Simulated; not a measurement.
# The self-interstitial O_i (9-fold void) in Na2CrO4 (Cmcm) at charge 0

How does the lattice of Na2CrO4 (Cmcm) respond to O_i (9-fold void) at charge 0, and which states lie at the filling edge? The model is a cell of 56 host atoms with 1 O put in.

Program: an electronic-structure code. Level of theory: plane-wave PAW DFT, PBEsol and r2SCAN; relaxation and single points of a defect supercell. Results are calculated unless marked as measured.

**1. Set-up**

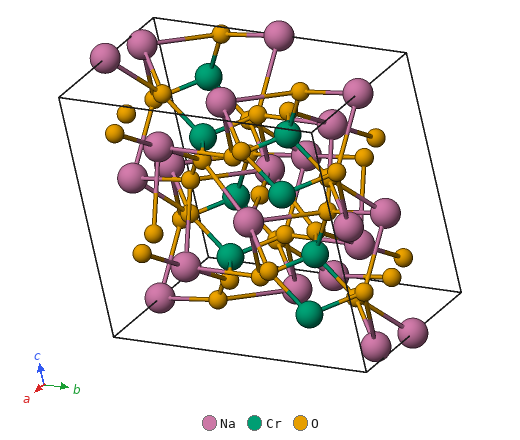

Start, viewed slightly off an axis; sodium pink, chromium teal, oxygen orange. Bonds to atoms that aren't drawn are left out. Some periodic images of atoms are drawn too.

The cell holds 57 atoms: 16 Na, 8 Cr and 33 O. Cell: a = 11.628 Å, b = 9.203 Å, c = 10.917 Å, α = 70.0°, β = 48.1°, γ = 61.9°. It derives from Na2CrO4 (space group Cmcm). Nearest the centre at fractional (0.240, 0.250, 0.250): O57 at 0.00 Å, O49 at 2.22 Å, O42 at 2.22 Å, Cr21 at 2.23 Å, Cr17 at 2.23 Å, O25 at 2.27 Å, O46 at 2.30 Å, O53 at 2.30 Å.

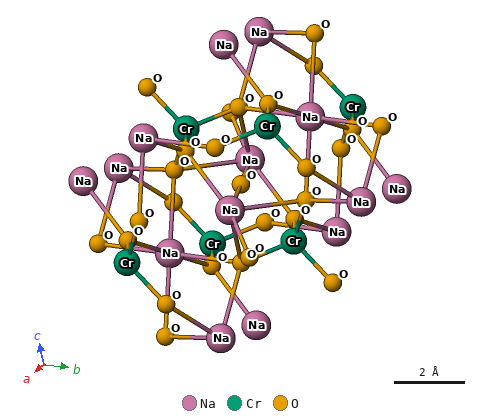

The atoms within 5 Å of the centre.

Screening for the image-charge correction: ε∞ = (2.90, 2.85, 2.90), ε0 = (25.64, 6.29, 5.31), from a response run on this crystal (DFPT, PBEsol) at that run's own cell.

The cell's shortest repeat is 9.2 Å.

**2. Relaxation, PBEsol**

Random displacements of about 0.05 Å break the site symmetry at the start, so that the relaxation can reach a distorted minimum if there is one. Forces are taken at one point at (¼, ¼, ¼).

The input, q0.relax/input.yaml:

```yaml
crystal:
  lattice:
    - [0.0, 9.21092277, 7.09648259]
    - [5.85930775, 0.0, 7.09648259]
    - [5.85930775, 9.21092277, 0.0]
  atoms:
    - { symbol: Na, position: [0.03296053, 0.21703947, 0.28296053] }
    - { symbol: Na, position: [0.03296053, 0.21703947, 0.78296053] }
    - { symbol: Na, position: [0.53296053, 0.71703947, 0.28296053] }
    - { symbol: Na, position: [0.53296053, 0.71703947, 0.78296053] }
    - { symbol: Na, position: [0.46703947, 0.28296053, 0.21703947] }
    - { symbol: Na, position: [0.46703947, 0.28296053, 0.71703947] }
    - { symbol: Na, position: [0.96703947, 0.78296053, 0.21703947] }
    - { symbol: Na, position: [0.96703947, 0.78296053, 0.71703947] }
    - { symbol: Na, position: [0.25, 0.75, 0.25] }
    - { symbol: Na, position: [0.25, 0.75, 0.75] }
    - { symbol: Na, position: [0.75, 0.25, 0.25] }
    - { symbol: Na, position: [0.75, 0.25, 0.75] }
    - { symbol: Na, position: [0.0, 0.5, 0.0] }
    - { symbol: Na, position: [0.0, 0.5, 0.5] }
    - { symbol: Na, position: [0.5, 0.0, 0.0] }
    - { symbol: Na, position: [0.5, 0.0, 0.5] }
    - { symbol: Cr, position: [0.1981344, 0.0518656, 0.4481344] }
    - { symbol: Cr, position: [0.1981344, 0.0518656, 0.9481344] }
    - { symbol: Cr, position: [0.6981344, 0.5518656, 0.4481344] }
    - { symbol: Cr, position: [0.6981344, 0.5518656, 0.9481344] }
    - { symbol: Cr, position: [0.3018656, 0.4481344, 0.0518656] }
    - { symbol: Cr, position: [0.3018656, 0.4481344, 0.5518656] }
    - { symbol: Cr, position: [0.8018656, 0.9481344, 0.0518656] }
    - { symbol: Cr, position: [0.8018656, 0.9481344, 0.5518656] }
    - { symbol: O, position: [0.15665528, 0.40616721, 0.09383279] }
    - { symbol: O, position: [0.15665528, 0.40616721, 0.59383279] }
    - { symbol: O, position: [0.65665528, 0.90616721, 0.09383279] }
    - { symbol: O, position: [0.65665528, 0.90616721, 0.59383279] }
    - { symbol: O, position: [0.15616721, 0.90665528, 0.09334472] }
    - { symbol: O, position: [0.15616721, 0.90665528, 0.59334472] }
    - { symbol: O, position: [0.65616721, 0.40665528, 0.09334472] }
    - { symbol: O, position: [0.65616721, 0.40665528, 0.59334472] }
    - { symbol: O, position: [0.34334472, 0.09383279, 0.40616721] }
    - { symbol: O, position: [0.34334472, 0.09383279, 0.90616721] }
    - { symbol: O, position: [0.84334472, 0.59383279, 0.40616721] }
    - { symbol: O, position: [0.84334472, 0.59383279, 0.90616721] }
    - { symbol: O, position: [0.34383279, 0.59334472, 0.40665528] }
    - { symbol: O, position: [0.34383279, 0.59334472, 0.90665528] }
    - { symbol: O, position: [0.84383279, 0.09334472, 0.40665528] }
    - { symbol: O, position: [0.84383279, 0.09334472, 0.90665528] }
    - { symbol: O, position: [0.03112343, 0.21887657, 0.01041483] }
    - { symbol: O, position: [0.03112343, 0.21887657, 0.51041483] }
    - { symbol: O, position: [0.53112343, 0.71887657, 0.01041483] }
    - { symbol: O, position: [0.53112343, 0.71887657, 0.51041483] }
    - { symbol: O, position: [0.46887657, 0.28112343, 0.48958517] }
    - { symbol: O, position: [0.46887657, 0.28112343, 0.98958517] }
    - { symbol: O, position: [0.96887657, 0.78112343, 0.48958517] }
    - { symbol: O, position: [0.96887657, 0.78112343, 0.98958517] }
    - { symbol: O, position: [0.26041483, 0.98958517, 0.28112343] }
    - { symbol: O, position: [0.26041483, 0.98958517, 0.78112343] }
    - { symbol: O, position: [0.76041483, 0.48958517, 0.28112343] }
    - { symbol: O, position: [0.76041483, 0.48958517, 0.78112343] }
    - { symbol: O, position: [0.23958517, 0.51041483, 0.21887657] }
    - { symbol: O, position: [0.23958517, 0.51041483, 0.71887657] }
    - { symbol: O, position: [0.73958517, 0.01041483, 0.21887657] }
    - { symbol: O, position: [0.73958517, 0.01041483, 0.71887657] }
    - { symbol: O, position: [0.240385, 0.250146, 0.249854] }
  host:
    repeats: [1, 1, 1]
    atoms:
      - { symbol: Na, position: [0.03296053, 0.21703947, 0.28296053] }
      - { symbol: Na, position: [0.03296053, 0.21703947, 0.78296053] }
      # ... 54 more atoms of the perfect host
basis:
  ecutwfc: 420
  xc_grid: 2
hamiltonian:
  xc: pbesol
kpoints:
  mp_grid: { grid: [1, 1, 1], shift: [0.25, 0.25, 0.25] }
scf:
  occupations: { method: fixed }
  max_iter: 80
output:
  forces: true
  charged_corrections:
    epsilon: [2.9, 2.85, 2.9]
    static_epsilon: [25.64, 6.29, 5.31]
    defect_position: [0.240385, 0.250146, 0.249854]
relax:
  f_tol: 0.02
  max_steps: 80
  random_displacement: { amplitude: 0.05, seed: 7405 }
checkpoint:
  write: "../q0.relax.run"
  compress: false
  write_wavefunctions: true
  write_every: 100000
```

Started as:

```bash
> dft run input.yaml --threads 4 --pin off --max-ram 7536MiB --backend cpu --events-out ev --progress --plain --runs-dir out
```

Numbers of over 12 decimals in the logs are rounded to 6 here.

The program printed:

```text
[... repeated set-up lines and file paths are left out, and long positions are rounded to six places ...]
Engine: dft, aarch64-unknown-linux-gnu
Pseudopotentials: kind: paw
Pseudopotential: Na, paw, valence charge 9, recommended cutoff 420 eV (normal), Na.paw
Pseudopotential: Cr, paw, valence charge 14, recommended cutoff 420 eV (normal), Cr.paw
Pseudopotential: O, paw, valence charge 6, recommended cutoff 420 eV (normal), O.paw
Functional definition: PBEsol
  exchange = pbesol_x
  correlation = pbesol_c
Crystal: 57 atoms, lattice volume = 765.989 Å³
Basis set: ecut = 420 eV, 15027 PW (Γ), exchange–correlation on 160×128×150 points (8 copies of the dense FFT grid, shifted against one another)
Bands: 284, of which v1, the nominal top of the filled ones, is band 227 counted from 1 (226 counted from 0)
Symmetry: 1 space group operations
k-points: 1
Non-local potential: Na, projectors of the file, l = 0: 3, l = 1: 2, l = 2: 1
Non-local potential: Cr, projectors of the file, l = 0: 3, l = 1: 2, l = 2: 3, l = 3: 1
Non-local potential: O, projectors of the file, l = 0: 2, l = 1: 2, l = 2: 1
PAW form: soft (Blöchl's): semilocal exchange-correlation on the pseudo side does not see the compensation charge
PAW frozen core: Na, regenerated for the run's functional, and the local potential with it (the file was generated under x = pbe(κ = 0.804, μ = 0.219515), c = pbe(β = 0.066725))
PAW frozen core: Cr, regenerated for the run's functional, and the local potential with it (the file was generated under x = pbe(κ = 0.804, μ = 0.219515), c = pbe(β = 0.066725))
PAW frozen core: O, regenerated for the run's functional, and the local potential with it (the file was generated under x = pbe(κ = 0.804, μ = 0.219515), c = pbe(β = 0.066725))
PAW one-centre angular grid: Na, 110 points (default); XC on 64 Gauss nodes
PAW one-centre angular grid: Cr, 590 points (default); XC on 64 Gauss nodes
PAW one-centre angular grid: O, 110 points (default); XC on 64 Gauss nodes
Initial density: superposition of atomic densities (neutral atoms: chi_scale 0, normalization atom), corrected by the library's trained network
Initial wavefunctions: pseudopotential atomic-orbital guess
Functional: x = pbesol(κ = 0.804, μ = 0.123457), c = pbesol(β = 0.046)
SCF iter   1: F=—  HF=-68935.623744 eV  |F-HF|=—  |Δ(HF+E_count)|=         —  Δρ=2.24e-2  dr2=2.64e0  ethr=1.77e-3  ⟨swp⟩=4.0  Hψ=797  notcnv=0  defer=52
preconditioner: auto → Resta (q_TF=auto, 2.501 Å⁻¹)  ε∞=3.9  [insulator: Δε(μ)=0.096 eV  Ē_g=14.915 eV  n_scr=222 (ndim 8)  ℏωp=25.4 eV  f_vac=0.149  ε∞_Penn≈3.9]
SCF iter   2: F=—  HF=-68936.262814 eV  |F-HF|=—  |Δ(HF+E_count)|=   6.39e-1  Δρ=4.08e-2  dr2=9.21e0  ethr=5.82e-4  ⟨swp⟩=2.0  Hψ=488  notcnv=0  defer=53  recentre
SCF iter   3: F=—  HF=-68935.320832 eV  |F-HF|=—  |Δ(HF+E_count)|=   9.42e-1  Δρ=1.55e-2  dr2=9.66e-1  ethr=5.82e-4  ⟨swp⟩=4.0  Hψ=439  notcnv=0  defer=54
SCF iter   4: F=—  HF=-68935.384438 eV  |F-HF|=—  |Δ(HF+E_count)|=   6.36e-2  Δρ=2.79e-2  dr2=2.67e0  ethr=2.13e-4  ⟨swp⟩=2.0  Hψ=305  notcnv=0  defer=55  recentre
SCF iter   5: F=—  HF=-68935.264404 eV  |F-HF|=—  |Δ(HF+E_count)|=   1.20e-1  Δρ=1.39e-2  dr2=6.80e-1  ethr=2.13e-4  ⟨swp⟩=2.0  Hψ=233  notcnv=0  defer=53
SCF iter   6: F=—  HF=-68935.260960 eV  |F-HF|=—  |Δ(HF+E_count)|=   3.44e-3  Δρ=2.58e-2  dr2=2.08e0  ethr=1.50e-4  ⟨swp⟩=2.0  Hψ=233  notcnv=0  defer=55  recentre
SCF iter   7: F=—  HF=-68935.299395 eV  |F-HF|=—  |Δ(HF+E_count)|=   3.84e-2  Δρ=1.75e-2  dr2=1.02e0  ethr=1.50e-4  ⟨swp⟩=2.0  Hψ=234  notcnv=0  defer=53
SCF iter   8: F=—  HF=-68935.289966 eV  |F-HF|=—  |Δ(HF+E_count)|=   9.43e-3  Δρ=1.45e-2  dr2=6.00e-1  ethr=1.50e-4  ⟨swp⟩=1.0  Hψ=303  notcnv=0  defer=53
SCF iter   9: F=—  HF=-68935.294983 eV  |F-HF|=—  |Δ(HF+E_count)|=   5.02e-3  Δρ=1.67e-2  dr2=9.08e-1  ethr=1.32e-4  ⟨swp⟩=1.0  Hψ=231  notcnv=0  defer=53
SCF iter  10: F=—  HF=-68935.263109 eV  |F-HF|=—  |Δ(HF+E_count)|=   3.19e-2  Δρ=1.26e-2  dr2=4.01e-1  ethr=1.32e-4  ⟨swp⟩=2.0  Hψ=232  notcnv=0  defer=53
SCF iter  11: F=—  HF=-68935.261136 eV  |F-HF|=—  |Δ(HF+E_count)|=   1.97e-3  Δρ=1.43e-2  dr2=6.55e-1  ethr=8.84e-5  ⟨swp⟩=1.0  Hψ=231  notcnv=0  defer=53
SCF iter  12: F=—  HF=-68935.245716 eV  |F-HF|=—  |Δ(HF+E_count)|=   1.54e-2  Δρ=1.92e-2  dr2=1.21e0  ethr=8.84e-5  ⟨swp⟩=1.0  Hψ=231  notcnv=0  defer=53
SCF iter  13: F=—  HF=-68935.243435 eV  |F-HF|=—  |Δ(HF+E_count)|=   2.28e-3  Δρ=1.66e-2  dr2=8.90e-1  ethr=8.84e-5  ⟨swp⟩=1.0  Hψ=231  notcnv=0  defer=53
SCF iter  14: F=—  HF=-68935.253894 eV  |F-HF|=—  |Δ(HF+E_count)|=   1.05e-2  Δρ=2.62e-2  dr2=2.13e0  ethr=8.84e-5  ⟨swp⟩=1.0  Hψ=231  notcnv=0  defer=53  recentre
SCF iter  15: F=—  HF=-68935.249000 eV  |F-HF|=—  |Δ(HF+E_count)|=   4.89e-3  Δρ=2.34e-2  dr2=1.82e0  ethr=8.84e-5  ⟨swp⟩=1.0  Hψ=231  notcnv=0  defer=53
SCF iter  16: F=—  HF=-68935.243682 eV  |F-HF|=—  |Δ(HF+E_count)|=   5.32e-3  Δρ=1.94e-2  dr2=1.23e0  ethr=8.84e-5  ⟨swp⟩=1.0  Hψ=231  notcnv=0  defer=53
SCF iter  17: F=—  HF=-68935.246739 eV  |F-HF|=—  |Δ(HF+E_count)|=   3.06e-3  Δρ=2.01e-2  dr2=1.21e0  ethr=8.84e-5  ⟨swp⟩=1.0  Hψ=231  notcnv=0  defer=53
SCF iter  18: F=—  HF=-68935.245752 eV  |F-HF|=—  |Δ(HF+E_count)|=   9.87e-4  Δρ=1.67e-2  dr2=9.21e-1  ethr=8.84e-5  ⟨swp⟩=1.0  Hψ=231  notcnv=0  defer=53
SCF iter  19: F=—  HF=-68935.243227 eV  |F-HF|=—  |Δ(HF+E_count)|=   2.52e-3  Δρ=2.45e-2  dr2=1.39e0  ethr=8.84e-5  ⟨swp⟩=1.0  Hψ=231  notcnv=0  defer=53
SCF iter  20: F=—  HF=-68935.243077 eV  |F-HF|=—  |Δ(HF+E_count)|=   1.50e-4  Δρ=1.24e-2  dr2=4.85e-1  ethr=8.84e-5  ⟨swp⟩=1.0  Hψ=231  notcnv=0  defer=53
SCF iter  21: F=—  HF=-68935.242629 eV  |F-HF|=—  |Δ(HF+E_count)|=   4.48e-4  Δρ=1.06e-2  dr2=2.99e-1  ethr=8.84e-5  ⟨swp⟩=1.0  Hψ=231  notcnv=0  defer=53
SCF iter  22: F=—  HF=-68935.242167 eV  |F-HF|=—  |Δ(HF+E_count)|=   4.62e-4  Δρ=8.98e-3  dr2=1.92e-1  ethr=6.60e-5  ⟨swp⟩=1.0  Hψ=231  notcnv=0  defer=53
SCF iter  23: F=—  HF=-68935.242347 eV  |F-HF|=—  |Δ(HF+E_count)|=   1.80e-4  Δρ=1.57e-2  dr2=7.20e-1  ethr=4.24e-5  ⟨swp⟩=1.0  Hψ=231  notcnv=0  defer=53  recentre
SCF iter  24: F=—  HF=-68935.242108 eV  |F-HF|=—  |Δ(HF+E_count)|=   2.39e-4  Δρ=1.20e-2  dr2=4.83e-1  ethr=4.24e-5  ⟨swp⟩=1.0  Hψ=231  notcnv=0  defer=53
SCF iter  25: F=—  HF=-68935.242092 eV  |F-HF|=—  |Δ(HF+E_count)|=   1.67e-5  Δρ=7.44e-3  dr2=1.74e-1  ethr=4.24e-5  ⟨swp⟩=1.0  Hψ=231  notcnv=0  defer=53
SCF iter  26: F=—  HF=-68935.242155 eV  |F-HF|=—  |Δ(HF+E_count)|=   6.31e-5  Δρ=1.29e-2  dr2=4.13e-1  ethr=3.84e-5  ⟨swp⟩=1.0  Hψ=231  notcnv=0  defer=53  recentre
[...]
relax step   5: F+E_penalty+E_count = -68939.36850511 eV  Δ(F+E_penalty+E_count) = -4.684e-1 eV  max|allowed force component| = 1.540e0 eV/Å  Δτ_max = 0.1949 Å  (9 SCF iters, dr2 threshold 1.00e-4 eV, accepted)
relax step   6: F+E_penalty+E_count = -68939.61437210 eV  Δ(F+E_penalty+E_count) = -2.459e-1 eV  max|allowed force component| = 7.533e-1 eV/Å  Δτ_max = 0.2000 Å  (9 SCF iters, dr2 threshold 1.00e-4 eV, accepted)
relax step   7: F+E_penalty+E_count = -68939.77723003 eV  Δ(F+E_penalty+E_count) = -1.629e-1 eV  max|allowed force component| = 4.278e-1 eV/Å  Δτ_max = 0.1920 Å  (9 SCF iters, dr2 threshold 1.00e-4 eV, accepted)
relax step   8: F+E_penalty+E_count = -68939.87271724 eV  Δ(F+E_penalty+E_count) = -9.549e-2 eV  max|allowed force component| = 5.468e-1 eV/Å  Δτ_max = 0.2000 Å  (9 SCF iters, dr2 threshold 4.38e-5 eV, accepted)
relax step   9: F+E_penalty+E_count = -68939.91415817 eV  Δ(F+E_penalty+E_count) = -4.144e-2 eV  max|allowed force component| = 5.512e-1 eV/Å  Δτ_max = 0.1949 Å  (9 SCF iters, dr2 threshold 9.64e-5 eV, accepted)
relax step  10: F+E_penalty+E_count = -68939.84664961 eV  Δ(F+E_penalty+E_count) = +6.751e-2 eV  max|allowed force component| = 2.119e0 eV/Å  Δτ_max = 0.2000 Å  (9 SCF iters, dr2 threshold 1.00e-4 eV, rejected (line search))
relax step  11: F+E_penalty+E_count = -68939.96135652 eV  Δ(F+E_penalty+E_count) = -4.720e-2 eV  max|allowed force component| = 2.354e-1 eV/Å  Δτ_max = 0.1000 Å  (14 SCF iters, accepted)
relax step  12: F+E_penalty+E_count = -68939.98324183 eV  Δ(F+E_penalty+E_count) = -2.189e-2 eV  max|allowed force component| = 4.909e-2 eV/Å  Δτ_max = 0.0960 Å  (10 SCF iters, dr2 threshold 1.01e-5 eV, accepted)
relax step  13: F+E_penalty+E_count = -68939.98451395 eV  Δ(F+E_penalty+E_count) = -1.272e-3 eV  max|allowed force component| = 2.075e-1 eV/Å  Δτ_max = 0.1191 Å  (15 SCF iters, accepted)
relax step  14: F+E_penalty+E_count = -68939.90537771 eV  Δ(F+E_penalty+E_count) = +7.914e-2 eV  max|allowed force component| = 1.193e0 eV/Å  Δτ_max = 0.2000 Å  (11 SCF iters, dr2 threshold 2.69e-6 eV, rejected (line search))
relax step  15: F+E_penalty+E_count = -68939.98944299 eV  Δ(F+E_penalty+E_count) = -4.929e-3 eV  max|allowed force component| = 6.395e-2 eV/Å  Δτ_max = 0.0449 Å  (14 SCF iters, accepted)
relax step  16: F+E_penalty+E_count = -68939.99182373 eV  Δ(F+E_penalty+E_count) = -2.381e-3 eV  max|allowed force component| = 6.105e-2 eV/Å  Δτ_max = 0.0271 Å  (11 SCF iters, accepted)
relax step  17: F+E_penalty+E_count = -68939.99232533 eV  Δ(F+E_penalty+E_count) = -5.016e-4 eV  max|allowed force component| = 2.909e-2 eV/Å  Δτ_max = 0.0230 Å  (11 SCF iters, accepted)
SCF iter   1: F=—  HF=-68939.993255 eV  |F-HF|=—  |Δ(HF+E_count)|=         —  Δρ=8.44e-4  dr2=3.31e-3  ethr=1.02e-5  ⟨swp⟩=4.0  Hψ=539  notcnv=0  defer=55
SCF iter   2: F=—  HF=-68939.992626 eV  |F-HF|=—  |Δ(HF+E_count)|=   6.29e-4  Δρ=5.12e-4  dr2=1.25e-3  ethr=7.29e-7  ⟨swp⟩=2.0  Hψ=309  notcnv=0  defer=54
SCF iter   3: F=—  HF=-68939.992454 eV  |F-HF|=—  |Δ(HF+E_count)|=   1.72e-4  Δρ=3.72e-4  dr2=1.17e-3  ethr=2.76e-7  ⟨swp⟩=2.0  Hψ=399  notcnv=0  defer=54
SCF iter   4: F=—  HF=-68939.992346 eV  |F-HF|=—  |Δ(HF+E_count)|=   1.07e-4  Δρ=2.64e-4  dr2=6.01e-4  ethr=2.58e-7  ⟨swp⟩=2.0  Hψ=399  notcnv=0  defer=54
SCF iter   5: F=—  HF=-68939.992277 eV  |F-HF|=—  |Δ(HF+E_count)|=   7.00e-5  Δρ=4.54e-5  dr2=1.22e-5  ethr=1.32e-7  ⟨swp⟩=2.0  Hψ=329  notcnv=0  defer=52
SCF iter   6: F=—  HF=-68939.992601 eV  |F-HF|=—  |Δ(HF+E_count)|=   3.24e-4  Δρ=4.06e-5  dr2=1.35e-5  ethr=2.68e-9  ⟨swp⟩=2.0  Hψ=494  notcnv=0  defer=52
SCF iter   7: F=—  HF=-68939.992600 eV  |F-HF|=—  |Δ(HF+E_count)|=   3.53e-7  Δρ=2.34e-5  dr2=4.58e-6  ethr=2.68e-9  ⟨swp⟩=2.0  Hψ=434  notcnv=0  defer=52
SCF iter   8: F=—  HF=-68939.992600 eV  |F-HF|=—  |Δ(HF+E_count)|=   2.11e-7  Δρ=8.24e-6  dr2=5.28e-7  ethr=1.01e-9  ⟨swp⟩=2.0  Hψ=435  notcnv=0  defer=52
SCF iter   9: F=—  HF=-68939.992600 eV  |F-HF|=—  |Δ(HF+E_count)|=   1.72e-7  Δρ=3.76e-6  dr2=1.10e-7  ethr=1.16e-10  ⟨swp⟩=2.0  Hψ=395  notcnv=0  defer=52
SCF iter  10: F=-68939.992600 eV  HF=-68939.992600 eV  |F-HF|=1.60e-9  |Δ(HF+E_count)|=   4.66e-8  Δρ=2.32e-6  dr2=4.37e-8  ethr=2.20e-11  ⟨swp⟩=4.0  Hψ=693  notcnv=0
SCF 18 converged in 10 iterations: F = -68939.992600 eV  dr2 = 4.37e-8
relax step  18: F+E_penalty+E_count = -68939.99260049 eV  Δ(F+E_penalty+E_count) = -2.752e-4 eV  max|allowed force component| = 1.861e-2 eV/Å  Δτ_max = 0.0155 Å  (10 SCF iters, accepted)
NSCF: frozen V_eff on 1 k-points
the band table was solved once a step of the walk had ended and its energy, with any forces and stress, was formed, with the checks that follow a solve (1093 applications of the Hamiltonian). They found nothing against the state; [...]
SCF converged after 10 iterations
Free energy (F): -68939.992600 eV
Harris-Foulkes:  -68939.992600 eV  (|F-HF|=1.60e-9)
Internal energy: -68939.992600 eV  (E = F + TS)
E sigma→0 (E₀):  -68939.992600 eV
Fermi energy:    3.842518 eV
--- Per-component energies (eV) ---
  E_band       = -6837.331124
  E_kinetic    = 10398.188963
  E_local      = -50649.213068  (includes V_loc(G=0)·N_el)
  E_nonlocal   = 4067.371898
  E_hartree    = 19145.355807
  E_xc         = -4114.732079
  E_vxc        = -5281.276776  (∫ρ·V_xc dr)
  E_paw        = -18386.025452  (= ΣΔE_a)
  E_vpaw       = -3663.193728  (= ΣTr[D̂ρ^β])
  E_aug_tail   = 0.083074  (compensation charges beyond the density's cutoff)
  E_ewald      = -29404.341341
  E_core_change = 3.319597  (= ΣΔE_core)
  E_smearing   = -0.000000  (= −TS)
  E_closure    = -0.000000  (closes the sum)
  Σ components = -68939.992600   (vs F -68939.992600, Δ=0.00e0)
--- Forces (eV/Å), atoms counted from 1 ---
  atom   1  Na     0.00067730    -0.00073777    -0.00115127
  atom   2  Na     0.00039595    -0.00051617     0.00413517
  [... 14 atoms left out ...]
  atom  17  Cr    -0.00704954    -0.00361827    -0.00046236
  [... 3 atoms left out ...]
  atom  21  Cr    -0.00087563     0.00552712    -0.00242591
  [... 3 atoms left out ...]
  atom  25  O      0.00013400    -0.00199126     0.00120944
  [... 7 atoms left out ...]
  atom  33  O      0.00451040    -0.00018318     0.00127133
  [... 8 atoms left out ...]
  atom  42  O     -0.00731030    -0.01715307     0.01650770
  [... 3 atoms left out ...]
  atom  46  O      0.00275315    -0.00422263     0.00052558
  [... 2 atoms left out ...]
  atom  49  O     -0.00083791     0.00262541    -0.00236691
  [... 3 atoms left out ...]
  atom  53  O     -0.00121349    -0.00005527     0.00101799
  [... 3 atoms left out ...]
  atom  57  O      0.00447820     0.01860727    -0.01704821
  max |Σ_I F_I| component: 9.32e-5 eV/Å
--- Band table (eV) ---
  k-point 0: bands = ["-68.7520", "-68.5394", "-68.5186", "-68.5158", [... 276 left out ...] "12.5119", "12.5753", "12.6520", "12.9754"]
--- Relaxed structure (18 steps of the walk, 16 accepted, 0 SCFs on fresh bases) ---
  F+E_penalty+E_count = -68939.99260049 eV   max|allowed force component| = 1.861e-2 eV/Å
  atoms:
    - { symbol: Na, position: [0.042491, 0.218341, 0.256526] }
    - { symbol: Na, position: [0.018179, 0.218951, 0.793736] }
    [... 14 atoms left out ...]
    - { symbol: Cr, position: [0.221425, 0.044541, 0.428822] }
    [... 3 atoms left out ...]
    - { symbol: Cr, position: [0.301355, 0.454693, 0.046398] }
    [... 3 atoms left out ...]
    - { symbol: O, position: [0.157662, 0.417573, 0.080804] }
    [... 7 atoms left out ...]
    - { symbol: O, position: [0.366408, 0.087820, 0.382017] }
    [... 8 atoms left out ...]
    - { symbol: O, position: [0.015291, 0.169169, 0.587484] }
    [... 3 atoms left out ...]
    - { symbol: O, position: [0.460883, 0.282851, 1.001841] }
    [... 2 atoms left out ...]
    - { symbol: O, position: [0.268278, 0.991441, 0.266628] }
    [... 3 atoms left out ...]
    - { symbol: O, position: [0.230261, 0.531097, 0.210780] }
    [... 3 atoms left out ...]
    - { symbol: O, position: [0.073971, 0.261434, 0.430673] }
```

Wall time 3.4 min (4 threads of Arm Neoverse V2, shared host); peak memory 1.6 GiB.

(Part 1 of 2 ends here.)

[Logs are printed without paths, hosts, clocks, repeated set-up lines and the standing remarks that a program may print on its own settings, such as how far it seeks lower states.]

[Hosts, paths, dates, database ids (printed as entryN), source tags and the programs' standing remarks are cut or masked in the printed files.]

[A defect's name tells the site on which it was built; relaxed atoms can leave that site.]

[For some hosts the program warned that the k-mesh of the response run may be too coarse for force constants and the static dielectric constant; such warnings are not shown here.]
